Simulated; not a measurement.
# Electron bands of TiSi₂, by element

Zhiqinite (TiSi₂) (space group Fddd, No. 70); a = 4.773 Å, b = 8.236 Å and c = 8.523 Å. Calculated with the PBE functional (a plane-wave cutoff of 420 eV and 10 × 10 × 10 k-points). The size of the dots shows how much of each state lies on each element, as shares of the weight projected on atoms.

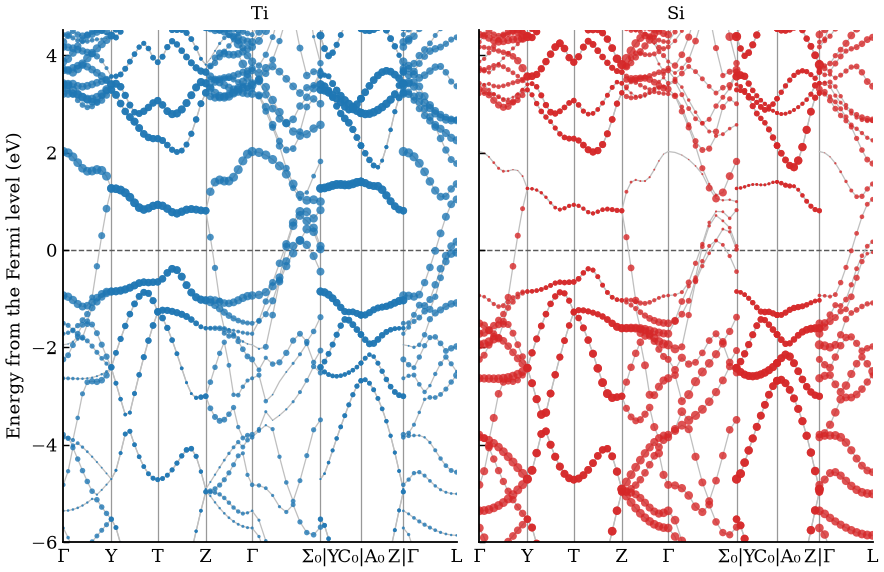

Within 0.3 eV of the Fermi level the states on these lines have 76 % of their weight on Ti and 24 % on Si.

Run time: 46 s on 2 threads of Arm Neoverse V2, shared host (SCF, bands and DOS, PBE, TiSi2, 6 atoms, k-mesh 10×10×10, cutoff 420 eV, dense mesh 16×16×16).
